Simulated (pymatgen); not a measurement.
# Reading strain from powder lines: Ba₂NiF₆

Ba₂NiF₆ in the tetragonal space group I4/mmm, a = 4.132 Å and c = 16.507 Å (computed by DFT). Kinematic patterns for Cu Kα radiation (1.5418 Å), computed for this cell and for copies with all axes scaled by −2.0 % and +2.0 %.

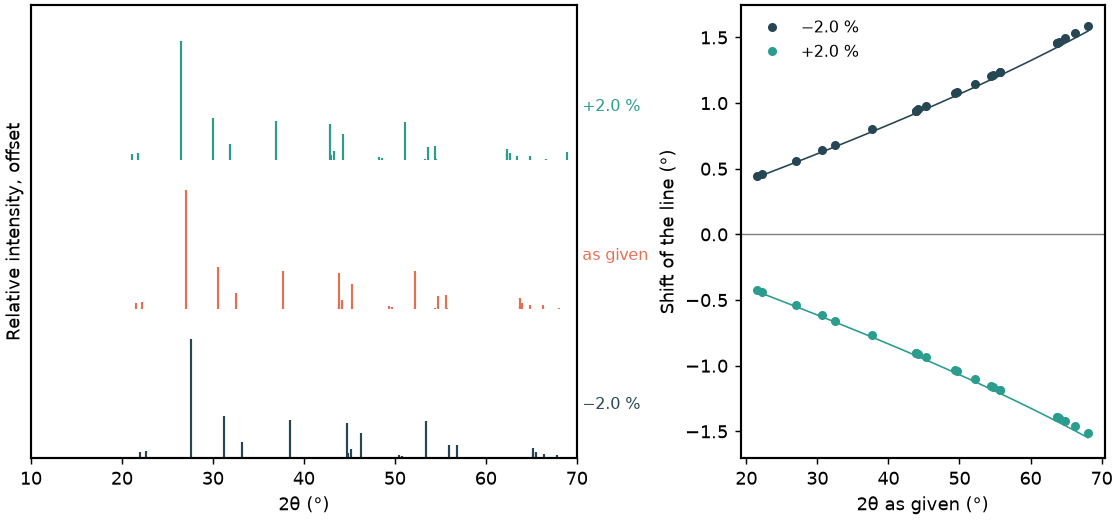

When every axis shrinks by 2.0 %, (004) at 21.53° moves by 0.45° and (224) at 68.09° by 1.59°. Differentiating Bragg's law gives Δ(2θ) = −2 tan θ · Δd/d (the curves on the right), so the same strain shifts lines at high angles most. That's why lattice constants are best taken from them. Whether Ba₂NiF₆ takes this structure at room conditions isn't tested here.

Run times and hardware (pymatgen, X-ray powder pattern, Ba2NiF6): 3 runs, 1.5 s each, on 1 thread of Arm Neoverse V1, shared host.
